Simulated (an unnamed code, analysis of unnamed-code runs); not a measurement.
# The vacancy V_Al in AlAs (F-43m) at charge 0

How does the lattice of AlAs (F-43m) respond to V_Al at charge 0, and which states lie at the filling edge? The model is a cell of 64 host atoms with 1 Al taken out.

Main program and level: unnamed code; plane-wave PAW DFT, PBE; relaxation and single points of a defect supercell.

### Step 1. Starting point

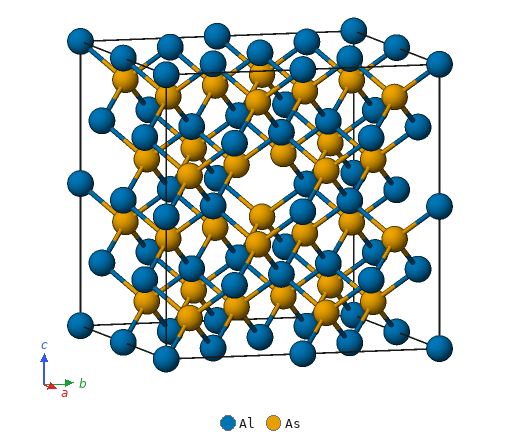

The cell as given, slightly off an axis (aluminium blue, arsenic orange). Bonds to atoms that aren't drawn are left out. Some periodic images of atoms are drawn too.

The cell holds 63 atoms: 31 Al and 32 As. Cell: a = 11.456 Å, b = 11.456 Å, c = 11.456 Å, α = 90.0°, β = 90.0°, γ = 90.0°. It derives from AlAs (space group F-43m). Nearest the centre at fractional (0.500, 0.500, 0.500): As8 at 2.48 Å, As31 at 2.48 Å, As53 at 2.48 Å, As46 at 2.48 Å, Al58 at 4.05 Å, Al59 at 4.05 Å, Al57 at 4.05 Å, Al19 at 4.05 Å.

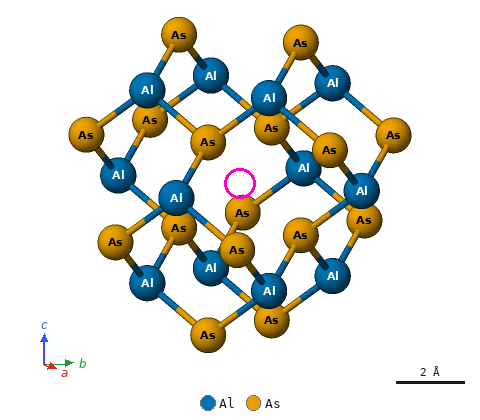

The atoms within 5 Å of the centre. A ring marks the centre wherever it is empty.

Screening for the image-charge correction: ε∞ = 9.50, ε0 = 11.56, from a response run on this crystal (DFPT, PBE) at that run's own cell.

The cell's shortest repeat is 11.5 Å.

The run is spin-polarised, with the moment locked to 3 μB.

### Step 2. Relaxing the atoms, PBE

Random displacements of about 0.05 Å break the site symmetry at the start, so that the relaxation can reach a distorted minimum if there is one. Forces are taken at the zone centre alone. The moment is locked at 3 μB to get this spin state; other moments, where tried, are runs of their own.

File q0_M3.relax_smeared/input.yaml:

```yaml
crystal:
  lattice:
    - [11.45576723, 0.0, 0.0]
    - [0.0, 0.0, -11.45576723]
    - [0.0, 11.45576723, 0.0]
  atoms:
    - { symbol: Al, position: [0.0, 0.0, 0.0] }
    - { symbol: Al, position: [0.0, 0.25, 0.25] }
    - { symbol: Al, position: [0.25, 0.0, 0.25] }
    - { symbol: Al, position: [0.25, 0.25, 0.0] }
    - { symbol: As, position: [0.125, 0.125, 0.375] }
    - { symbol: As, position: [0.125, 0.375, 0.125] }
    - { symbol: As, position: [0.375, 0.125, 0.125] }
    - { symbol: As, position: [0.375, 0.375, 0.375] }
    - { symbol: Al, position: [0.0, 0.0, 0.5] }
    - { symbol: Al, position: [0.0, 0.25, 0.75] }
    - { symbol: Al, position: [0.25, 0.0, 0.75] }
    - { symbol: Al, position: [0.25, 0.25, 0.5] }
    - { symbol: As, position: [0.125, 0.125, 0.875] }
    - { symbol: As, position: [0.125, 0.375, 0.625] }
    - { symbol: As, position: [0.375, 0.125, 0.625] }
    - { symbol: As, position: [0.375, 0.375, 0.875] }
    - { symbol: Al, position: [0.0, 0.5, 0.0] }
    - { symbol: Al, position: [0.0, 0.75, 0.25] }
    - { symbol: Al, position: [0.25, 0.5, 0.25] }
    - { symbol: Al, position: [0.25, 0.75, 0.0] }
    - { symbol: As, position: [0.125, 0.625, 0.375] }
    - { symbol: As, position: [0.125, 0.875, 0.125] }
    - { symbol: As, position: [0.375, 0.625, 0.125] }
    - { symbol: As, position: [0.375, 0.875, 0.375] }
    - { symbol: Al, position: [0.0, 0.5, 0.5] }
    - { symbol: Al, position: [0.0, 0.75, 0.75] }
    - { symbol: Al, position: [0.25, 0.5, 0.75] }
    - { symbol: Al, position: [0.25, 0.75, 0.5] }
    - { symbol: As, position: [0.125, 0.625, 0.875] }
    - { symbol: As, position: [0.125, 0.875, 0.625] }
    - { symbol: As, position: [0.375, 0.625, 0.625] }
    - { symbol: As, position: [0.375, 0.875, 0.875] }
    - { symbol: Al, position: [0.5, 0.0, 0.0] }
    - { symbol: Al, position: [0.5, 0.25, 0.25] }
    - { symbol: Al, position: [0.75, 0.0, 0.25] }
    - { symbol: Al, position: [0.75, 0.25, 0.0] }
    - { symbol: As, position: [0.625, 0.125, 0.375] }
    - { symbol: As, position: [0.625, 0.375, 0.125] }
    - { symbol: As, position: [0.875, 0.125, 0.125] }
    - { symbol: As, position: [0.875, 0.375, 0.375] }
    - { symbol: Al, position: [0.5, 0.0, 0.5] }
    - { symbol: Al, position: [0.5, 0.25, 0.75] }
    - { symbol: Al, position: [0.75, 0.0, 0.75] }
    - { symbol: Al, position: [0.75, 0.25, 0.5] }
    - { symbol: As, position: [0.625, 0.125, 0.875] }
    - { symbol: As, position: [0.625, 0.375, 0.625] }
    - { symbol: As, position: [0.875, 0.125, 0.625] }
    - { symbol: As, position: [0.875, 0.375, 0.875] }
    - { symbol: Al, position: [0.5, 0.5, 0.0] }
    - { symbol: Al, position: [0.5, 0.75, 0.25] }
    - { symbol: Al, position: [0.75, 0.5, 0.25] }
    - { symbol: Al, position: [0.75, 0.75, 0.0] }
    - { symbol: As, position: [0.625, 0.625, 0.375] }
    - { symbol: As, position: [0.625, 0.875, 0.125] }
    - { symbol: As, position: [0.875, 0.625, 0.125] }
    - { symbol: As, position: [0.875, 0.875, 0.375] }
    - { symbol: Al, position: [0.5, 0.75, 0.75] }
    - { symbol: Al, position: [0.75, 0.5, 0.75] }
    - { symbol: Al, position: [0.75, 0.75, 0.5] }
    - { symbol: As, position: [0.625, 0.625, 0.875] }
    - { symbol: As, position: [0.625, 0.875, 0.625] }
    - { symbol: As, position: [0.875, 0.625, 0.625] }
    - { symbol: As, position: [0.875, 0.875, 0.875] }
  host:
    repeats: [2, 2, 2]
    atoms:
      - { symbol: Al, position: [0.0, 0.0, 0.0] }
      - { symbol: Al, position: [0.0, 0.5, 0.5] }
      # ... 6 more atoms of the perfect host
basis:
  ecutwfc: 420
  xc_grid: 2
hamiltonian:
  xc: pbe
kpoints:
  mp_grid: { grid: [1, 1, 1] }
magnetization:
  spin_polarized: true
  initial_magnetization: 3
  spin_locking: { lock_magnetization: hard }
scf:
  occupations: { method: fermi_dirac, width: 0.01 }
  max_iter: 60
output:
  forces: true
  charged_corrections:
    epsilon: 9.5
    static_epsilon: 11.56
    defect_position: [0.5, 0.5, 0.5]
relax:
  f_tol: 0.01
  max_steps: 80
  random_displacement: { amplitude: 0.05, seed: 4179 }
checkpoint:
  write: "../q0_M3.relax_smeared.run"
  compress: false
  write_wavefunctions: true
  write_every: 100000
```

Started as:

```sh
> dft run input.yaml --threads 4 --pin off --max-ram 14131MiB --backend cpu --events-out ev --progress --plain --runs-dir out
```

Numbers of over 12 decimals in the logs are rounded to 6 here.

Output:

```text
[... repeated set-up lines and file paths are left out, and long positions are rounded to six places ...]
Engine: dft, aarch64-unknown-linux-gnu
Pseudopotentials: kind: paw
Pseudopotential: Al, paw, valence charge 3, recommended cutoff 420 eV (normal), Al.paw
Pseudopotential: As, paw, valence charge 15, recommended cutoff 420 eV (normal), As.paw
Functional definition: PBE
  parameter kappa = 0.804
  parameter beta = 0.066725
  exchange = pbe_x(kappa = kappa, mu = beta*pi^2/3)
  correlation = pbe_c(beta = beta)
Crystal: 63 atoms, lattice volume = 1503.393 Å³
Basis set: ecut = 420 eV, 29423 PW (Γ), exchange–correlation on 160×160×160 points (8 copies of the dense FFT grid, shifted against one another)
Bands: 351, of which v1, the nominal top of the filled ones, is band 287 counted from 1 (286 counted from 0)
Symmetry: 1 space group operations
k-points: 1
Non-local potential: Al, projectors of the file, l = 0: 2, l = 1: 2, l = 2: 1
Non-local potential: As, projectors of the file, l = 0: 2, l = 1: 2, l = 2: 3, l = 3: 1
PAW form: soft (Blöchl's): semilocal exchange-correlation on the pseudo side does not see the compensation charge
PAW one-centre angular grid: Al, 110 points (default); XC on 64 Gauss nodes
PAW one-centre angular grid: As, 590 points (default); XC on 64 Gauss nodes
Initial density: superposition of atomic densities (chi_scale 0.1, normalization cell)
Starting moments: Σ|m| = 3 μB on 63 of 63 sites
Initial wavefunctions: pseudopotential atomic-orbital guess
Functional: x = pbe(κ = 0.804, μ = 0.219515), c = pbe(β = 0.066725)
SCF iter   1: F=—  HF=-172088.199627 eV  |F-HF|=—  |Δ(HF+E_count)|=         —  Δρ=1.95e-2 (↑1.95e-2 ↓1.88e-2)  dr2=2.88e1  dr2_m=2.42e-1  M=3.000 μB ∫|m|=3.028 μB  β_m=0.30  ethr=3.10e-3  ⟨swp⟩=5.0  Hψ=2456  notcnv=0  defer=86
preconditioner: auto → Resta (q_TF=auto, 2.323 Å⁻¹)  ε∞=4.2  [insulator: Δε(μ)=0.478 eV  Ē_g=8.501 eV  σ=0.010 eV  W_gap=1.00  n_scr=304 (ndim 8)  ℏωp=15.2 eV  f_vac=0.000  D(μ)=0.00/eV (n_scr^D=0)  ε∞_Penn≈4.2]
spin=Collinear: Resta preconditioning applied to the charge; magnetization (m = ρ↑ − ρ↓) channel mixes plain (no charge-response kernel on spin).
SCF iter   2: F=—  HF=-172084.956444 eV  |F-HF|=—  |Δ(HF+E_count)|=    3.24e0  Δρ=1.45e-2 (↑1.45e-2 ↓1.40e-2)  dr2=1.50e1  dr2_m=1.27e-1  M=3.000 μB ∫|m|=3.035 μB  β_m=0.65  ethr=3.10e-3  ⟨swp⟩=1.0  Hψ=808  notcnv=0  defer=100
SCF iter   3: F=—  HF=-172081.922324 eV  |F-HF|=—  |Δ(HF+E_count)|=    3.03e0  Δρ=2.29e-3 (↑2.29e-3 ↓2.29e-3)  dr2=3.41e-1  dr2_m=8.74e-4  M=3.000 μB ∫|m|=3.150 μB  β_m=0.61  ethr=2.62e-3  ⟨swp⟩=2.0  Hψ=846  notcnv=0  defer=116
SCF iter   4: F=—  HF=-172081.860338 eV  |F-HF|=—  |Δ(HF+E_count)|=   6.20e-2  Δρ=1.12e-3 (↑1.12e-3 ↓1.12e-3)  dr2=7.76e-2  dr2_m=1.62e-4  M=3.000 μB ∫|m|=3.176 μB  β_m=0.77  ethr=5.96e-5  ⟨swp⟩=2.5  Hψ=1287  notcnv=0  defer=118
SCF iter   5: F=—  HF=-172081.921287 eV  |F-HF|=—  |Δ(HF+E_count)|=   6.09e-2  Δρ=2.51e-4 (↑2.47e-4 ↓2.51e-4)  dr2=6.32e-3  dr2_m=3.89e-6  M=3.000 μB ∫|m|=3.192 μB  β_m=0.89  ethr=1.35e-5  ⟨swp⟩=2.0  Hψ=848  notcnv=0  defer=118
SCF iter   6: F=—  HF=-172081.930286 eV  |F-HF|=—  |Δ(HF+E_count)|=   9.00e-3  Δρ=1.19e-4 (↑8.45e-5 ↓1.19e-4)  dr2=2.35e-3  dr2_m=1.60e-5  M=3.000 μB ∫|m|=3.191 μB  β_m=0.83  ethr=1.10e-6  ⟨swp⟩=2.0  Hψ=1088  notcnv=0  defer=118
SCF iter   7: F=—  HF=-172081.930654 eV  |F-HF|=—  |Δ(HF+E_count)|=   3.68e-4  Δρ=3.55e-5 (↑3.45e-5 ↓3.55e-5)  dr2=1.37e-4  dr2_m=3.01e-7  M=3.000 μB ∫|m|=3.191 μB  β_m=0.85  ethr=4.10e-7  ⟨swp⟩=2.0  Hψ=1091  notcnv=0  defer=118
SCF iter   8: F=—  HF=-172081.930754 eV  |F-HF|=—  |Δ(HF+E_count)|=   9.98e-5  Δρ=8.62e-6 (↑8.11e-6 ↓8.62e-6)  dr2=6.40e-6  dr2_m=3.21e-8  M=3.000 μB ∫|m|=3.191 μB  β_m=0.80  ethr=2.38e-8  ⟨swp⟩=2.0  Hψ=1108  notcnv=0  defer=118
SCF iter   9: F=-172081.930760 eV  HF=-172081.930759 eV  |F-HF|=1.05e-6  |Δ(HF+E_count)|=   5.46e-6  Δρ=3.13e-6 (↑3.08e-6 ↓3.13e-6)  dr2=7.54e-7  dr2_m=4.16e-9  M=3.000 μB ∫|m|=3.190 μB  ethr=4.36e-10  ⟨swp⟩=4.0  Hψ=2215  notcnv=0
SCF 1 converged in 9 iterations: F = -172081.930760 eV  dr2 = 7.54e-7
  greatest PAW one-centre occupation: 0.999 electrons in one spin orbital (limit 2), on the As atom at site 30 (counted from 0), in its partial waves of l = 2
relax step   1: F+E_penalty+E_count = -172081.93076018 eV  Δ(F+E_penalty+E_count) = +0.000e0 eV  max|allowed force component| = 7.520e-1 eV/Å  Δτ_max = 0.0000 Å  (9 SCF iters, dr2 threshold 2.50e-6 eV, accepted)
[... the SCF cycles and remarks between the steps are left out from here to the last step ...]
relax step   2: F+E_penalty+E_count = -172082.67975430 eV  Δ(F+E_penalty+E_count) = -7.490e-1 eV  max|allowed force component| = 1.569e-1 eV/Å  Δτ_max = 0.0800 Å  (6 SCF iters, dr2 threshold 3.53e-5 eV, accepted)
relax step   3: F+E_penalty+E_count = -172082.72087385 eV  Δ(F+E_penalty+E_count) = -4.112e-2 eV  max|allowed force component| = 1.383e-2 eV/Å  Δτ_max = 0.0388 Å  (6 SCF iters, dr2 threshold 1.54e-6 eV, accepted)
SCF iter   1: F=—  HF=-172082.721073 eV  |F-HF|=—  |Δ(HF+E_count)|=         —  Δρ=1.51e-4 (↑1.30e-4 ↓1.51e-4)  dr2=7.75e-4  dr2_m=1.34e-4  M=3.000 μB ∫|m|=3.199 μB  β_m=0.30  ethr=1.32e-6  ⟨swp⟩=6.0  Hψ=1724  notcnv=0  defer=119
SCF iter   2: F=—  HF=-172082.721104 eV  |F-HF|=—  |Δ(HF+E_count)|=   3.15e-5  Δρ=1.08e-4 (↑9.63e-5 ↓1.08e-4)  dr2=3.91e-4  dr2_m=7.04e-5  M=3.000 μB ∫|m|=3.199 μB  β_m=0.65  ethr=1.35e-7  ⟨swp⟩=2.0  Hψ=905  notcnv=0  defer=119
SCF iter   3: F=—  HF=-172082.721171 eV  |F-HF|=—  |Δ(HF+E_count)|=   6.71e-5  Δρ=1.28e-5 (↑1.15e-5 ↓1.28e-5)  dr2=8.03e-6  dr2_m=6.86e-7  M=3.000 μB ∫|m|=3.199 μB  β_m=0.72  ethr=6.83e-8  ⟨swp⟩=2.0  Hψ=1079  notcnv=0  defer=119
SCF iter   4: F=—  HF=-172082.721180 eV  |F-HF|=—  |Δ(HF+E_count)|=   8.67e-6  Δρ=4.04e-6 (↑3.76e-6 ↓4.04e-6)  dr2=1.03e-6  dr2_m=6.32e-8  M=3.000 μB ∫|m|=3.199 μB  β_m=0.75  ethr=1.40e-9  ⟨swp⟩=2.0  Hψ=1069  notcnv=0  defer=119
SCF iter   5: F=—  HF=-172082.721180 eV  |F-HF|=—  |Δ(HF+E_count)|=   4.69e-7  Δρ=1.37e-6 (↑1.26e-6 ↓1.37e-6)  dr2=1.30e-7  dr2_m=6.82e-9  M=3.000 μB ∫|m|=3.199 μB  β_m=0.81  ethr=1.79e-10  ⟨swp⟩=2.0  Hψ=1155  notcnv=0  defer=119
SCF iter   6: F=-172082.721181 eV  HF=-172082.721180 eV  |F-HF|=1.00e-8  |Δ(HF+E_count)|=   8.56e-8  Δρ=4.63e-7 (↑4.63e-7 ↓4.25e-7)  dr2=1.61e-8  dr2_m=4.35e-10  M=3.000 μB ∫|m|=3.199 μB  ethr=1.75e-11  ⟨swp⟩=4.0  Hψ=1863  notcnv=0
SCF 4 converged in 6 iterations: F = -172082.721181 eV  dr2 = 1.61e-8
relax step   4: F+E_penalty+E_count = -172082.72118051 eV  Δ(F+E_penalty+E_count) = -3.067e-4 eV  max|allowed force component| = 6.514e-3 eV/Å  Δτ_max = 0.0157 Å  (6 SCF iters, accepted)
NSCF: frozen V_eff on 1 k-points
the band table was solved once a step of the walk had ended and its energy, with any forces and stress, was formed, with the checks that follow a solve (2817 applications of the Hamiltonian). They found nothing against the state; [...]
SCF converged after 6 iterations
Stability checked in part: among states of this total moment the steps that led to this state did not find it unstable. No probe was made; neither looks for a lower state of another moment (fixed_total_moment; see scf.lower_state_search)
Magnetization: 3.0000 μB (288.0000 up, 285.0000 down)
Absolute magnetization: 3.1780 μB (∫|ρ↑−ρ↓|, with the PAW one-centre terms)
Spin contamination: 0.0082 ħ² per cell (⟨S²⟩ above its minimum at these occupations)
Per-site moments (μB) at R_I (Å): [(0.000681221, 1.022674), (-0.000264832, 1.021416), (-0.00026504, 1.021399), [... 60 left out ...]
Free energy (F): -172082.721181 eV
Harris-Foulkes:  -172082.721180 eV  (|F-HF|=1.00e-8)
Internal energy: -172082.721181 eV  (E = F + TS)
E sigma→0 (E₀):  -172082.721181 eV
Fermi energy:    6.181943 (↑ 6.706490, ↓ 6.052072) eV
--- Per-component energies (eV) ---
  E_band       = -8780.026122
  E_kinetic    = 4008.388954
  E_local      = -68653.632858  (includes V_loc(G=0)·N_el)
  E_nonlocal   = -21133.786498
  E_hartree    = 36567.497057
  E_xc         = -3754.528481
  E_vxc        = -3418.878401  (∫ρ·V_xc dr)
  E_paw        = -73231.381959  (= ΣΔE_a)
  E_vpaw       = 7282.886324  (= ΣTr[D̂ρ^β])
  E_aug_tail   = 0.000216  (compensation charges beyond the density's cutoff)
  E_ewald      = -45885.277612
  E_smearing   = -0.000000  (= −TS)
  E_closure    = -0.000000  (closes the sum)
  Σ components = -172082.721181   (vs F -172082.721181, Δ=0.00e0)
--- Forces (eV/Å), atoms counted from 1 ---
  atom   1  Al    -0.00038150    -0.00015277    -0.00004150
  atom   2  Al    -0.00174611    -0.00026154     0.00053265
  [... 5 atoms left out ...]
  atom   8  As    -0.00302187    -0.00324970     0.00336619
  [... 3 atoms left out ...]
  atom  12  Al    -0.00049923     0.00399752     0.00067399
  [... 6 atoms left out ...]
  atom  19  Al     0.00021224    -0.00008346    -0.00651439
  [... 7 atoms left out ...]
  atom  27  Al     0.00017416    -0.00001848     0.00402301
  atom  28  Al     0.00040099    -0.00478007    -0.00036133
  [... 2 atoms left out ...]
  atom  31  As    -0.00323170     0.00353984    -0.00374056
  [... 12 atoms left out ...]
  atom  44  Al     0.00082019    -0.00525647     0.00036760
  [... 1 atom left out ...]
  atom  46  As     0.00336354     0.00284989     0.00317366
  [... 3 atoms left out ...]
  atom  50  Al    -0.00557500    -0.00038181    -0.00042902
  [... 2 atoms left out ...]
  atom  53  As     0.00292820    -0.00399638    -0.00336857
  [... 10 atoms left out ...]
  max |Σ_I F_I| component: 1.08e-5 eV/Å
--- Band table (eV) ---
  k-point 0 ↑: bands = ["-28.5425", "-28.5423", "-28.5423", "-28.5423", [... 343 left out ...] "11.4347", "11.4530", "11.4530", "11.4531"]
  k-point 0 ↓: bands = ["-28.5318", "-28.5316", "-28.5316", "-28.5316", [... 343 left out ...] "11.4535", "11.4634", "11.4634", "11.4635"]
--- Relaxed structure (4 steps of the walk, 4 accepted, 0 SCFs on fresh bases) ---
  F+E_penalty+E_count = -172082.72118051 eV   max|allowed force component| = 6.514e-3 eV/Å
  atoms:
    - { symbol: Al, position: [-0.000161, -0.000151, -0.000403] }
    - { symbol: Al, position: [-0.000330, 0.250055, 0.249785] }
    [... 5 atoms left out ...]
    - { symbol: As, position: [0.375491, 0.375517, 0.375277] }
    [... 3 atoms left out ...]
    - { symbol: Al, position: [0.251274, 0.251299, 0.499551] }
    [... 6 atoms left out ...]
    - { symbol: Al, position: [0.251266, 0.499740, 0.251025] }
    [... 7 atoms left out ...]
    - { symbol: Al, position: [0.251274, 0.499886, 0.748145] }
    - { symbol: Al, position: [0.251277, 0.748388, 0.499650] }
    [... 2 atoms left out ...]
    - { symbol: As, position: [0.375505, 0.624162, 0.623922] }
    [... 12 atoms left out ...]
    - { symbol: Al, position: [0.748367, 0.251316, 0.499662] }
    [... 1 atom left out ...]
    - { symbol: As, position: [0.624139, 0.375545, 0.623915] }
    [... 3 atoms left out ...]
    - { symbol: Al, position: [0.499906, 0.748376, 0.251055] }
    [... 2 atoms left out ...]
    - { symbol: As, position: [0.624139, 0.624150, 0.375311] }
    [... 10 atoms left out ...]
```

Wall time 98 s (4 threads of Arm Neoverse V1, shared host); peak memory 3 GiB; 6.4 min of CPU time.

Relaxation path:

| step | energy less that of the first step (eV) | largest force component (eV/Å) |
| --- | --- | --- |
| 1 | 0.0000 | 0.7520 |
| 2 | -0.7490 | 0.1569 |
| 3 | -0.7901 | 0.0138 |
| 4 | -0.7904 | 0.0065 |

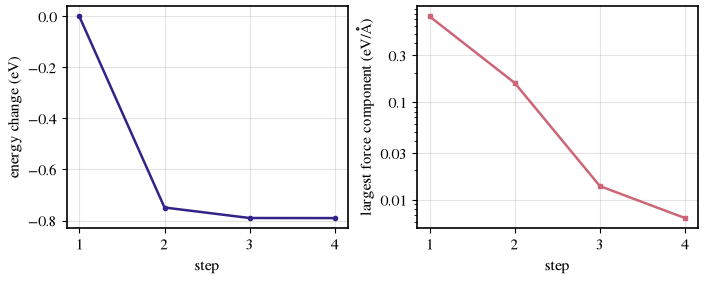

Energy and largest force along the relaxation.

The atoms that moved most (Å, from the sites as typed, ahead of the random displacement, the mean shift of all atoms taken out):

| atom | dx | dy | dz | length |
| --- | --- | --- | --- | --- |
| Al50 | 0.001 | 0.017 | 0.017 | 0.024 |
| Al44 | -0.017 | 0.001 | -0.017 | 0.024 |
| Al51 | -0.017 | 0.017 | -0.001 | 0.024 |
| Al58 | -0.017 | -0.017 | 0.000 | 0.024 |
| Al34 | -0.001 | 0.017 | -0.017 | 0.024 |
| Al28 | 0.017 | 0.001 | 0.017 | 0.024 |
| Al42 | 0.001 | -0.017 | -0.017 | 0.024 |
| Al57 | 0.000 | -0.017 | 0.017 | 0.024 |

The largest force component ends at 0.0065 eV/Å, within the tolerance of 0.01 eV/Å. The energy fell by 0.79 eV, counted from the randomly displaced start.

The atoms nearest to the centre after the run:

| atom | distance (Å) |
| --- | --- |
| As46 | 2.464 |
| As31 | 2.464 |
| As53 | 2.467 |
| As8 | 2.472 |
| Al58 | 4.022 |
| Al57 | 4.022 |
| Al59 | 4.024 |
| Al42 | 4.025 |
| Al27 | 4.025 |
| Al44 | 4.026 |
| Al28 | 4.027 |
| Al51 | 4.028 |
| Al50 | 4.029 |
| Al12 | 4.029 |
| Al34 | 4.031 |
| Al19 | 4.032 |

[end of part 1 of 2]

[Logs are printed without paths, hosts, clocks, repeated set-up lines and the standing remarks that a program may print on its own settings, such as how far it seeks lower states.]

[Hosts, paths, dates, database ids (printed as entryN), source tags and the programs' standing remarks are cut or masked in the printed files.]

[A defect's name tells the site on which it was built; relaxed atoms can leave that site.]

[For some hosts the program warned that the k-mesh of the response run may be too coarse for force constants and the static dielectric constant; such warnings are not shown here.]
